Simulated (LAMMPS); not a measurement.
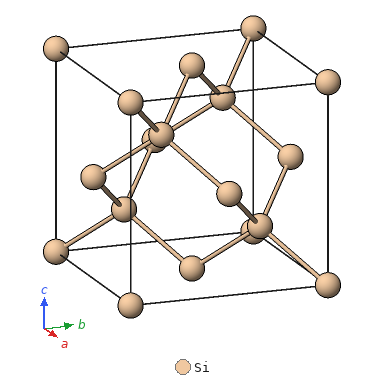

System: Si, space group Fd-3m (No. 227). The picture shows the conventional cell.

Starting cell:
```cif
data_structure
_symmetry_space_group_name_H-M 'P 1'
_symmetry_Int_Tables_number 1
_cell_length_a 3.8493
_cell_length_b 3.8493
_cell_length_c 3.8493
_cell_angle_alpha 60.000
_cell_angle_beta 60.000
_cell_angle_gamma 60.000
_cell_volume 40.33
loop_
_atom_site_label
_atom_site_type_symbol
_atom_site_fract_x
_atom_site_fract_y
_atom_site_fract_z
_atom_site_occupancy
Si1 Si 0.50000 0.50000 0.50000 1
Si2 Si 0.75000 0.75000 0.75000 1
```

Method: interatomic potential or force field; energies at scaled volumes of the given cell, shape and fractions fixed unless a setting frees them, counted from the fit's minimum, third-order Birch-Murnaghan fit (LAMMPS 22 Jul 2025 update 4).

method Tersoff; potentials SiCGe.tersoff.

Predict the energy and pressure against volume. The volume takes the values 18.15, 18.91, 19.66, 20.41, 21.17, 21.94, 22.69, 23.43, 24.20 Å³/atom.

A third-order Birch–Murnaghan fit gives V0 = 20.03 Å³/atom, B0 = 97.6 GPa and B′ = 4.4. The energy is 64 meV/atom at volume 18.15 Å³/atom and 188 meV/atom at 24.20 Å³/atom; the lowest computed point is at volume 20.41 Å³/atom (2 meV/atom). The pressure falls from 11.93 GPa at volume 18.15 Å³/atom to −12.18 GPa at 24.20 Å³/atom, and changes sign near 20.05 Å³/atom.

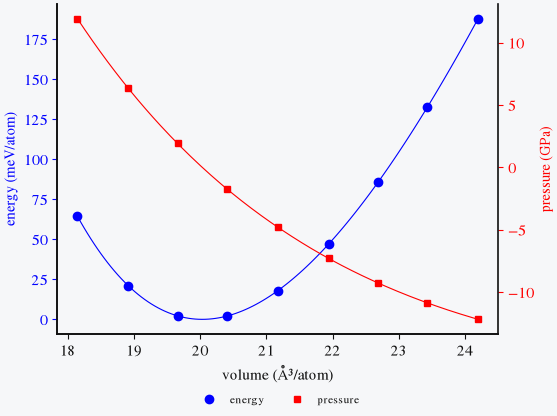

Timing: a run of the LAMMPS calculation behind this took 0.08 s of wall time on one thread of Arm Neoverse V2. The command was `lmp -in in.lammps -log none -nocite`. The host was shared, so the time is rough.
